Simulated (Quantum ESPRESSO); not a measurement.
# Counting the atoms in a cell of Fe₄N

Fe₄N in the cubic space group Pm3̄m; a = 3.722 Å. This is the relaxed structure, by PBEsol in Quantum ESPRESSO.

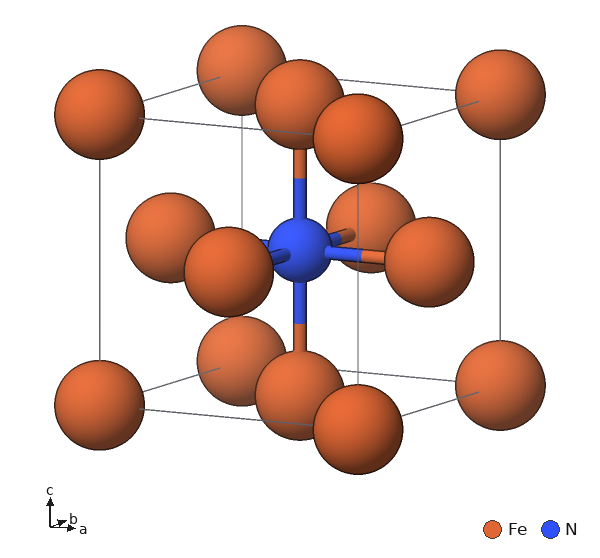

An atom on a face belongs half to this cell, one on an edge a quarter and one at a corner an eighth, since the neighbouring cells share it. That gives:

| element | place | drawn | share of each | atoms |
| --- | --- | --- | --- | --- |
| Fe | at a corner | 8 | 1/8 | 1 |
| Fe | on a face | 6 | 1/2 | 3 |
| N | inside | 1 | 1 | 1 |

So the cell holds 4 Fe and 1 N, which is one formula unit of Fe₄N.

Its volume is 51.55 Å³ and the atoms in it weigh 237.39 u, so the density is 237.39 × 1.6605 / 51.55 = 7.65 g/cm³.

Cost of the run (Quantum ESPRESSO's pw.x, cell relaxation, PBEsol, spin-polarised, Fe4N, 5 atoms, k-mesh 10×10×10, cutoff 612.3 eV): 5.2 min of wall time on 4 MPI ranks of Arm Neoverse V1, shared host.

[This study's Quantum ESPRESSO runs used version 7.5.]
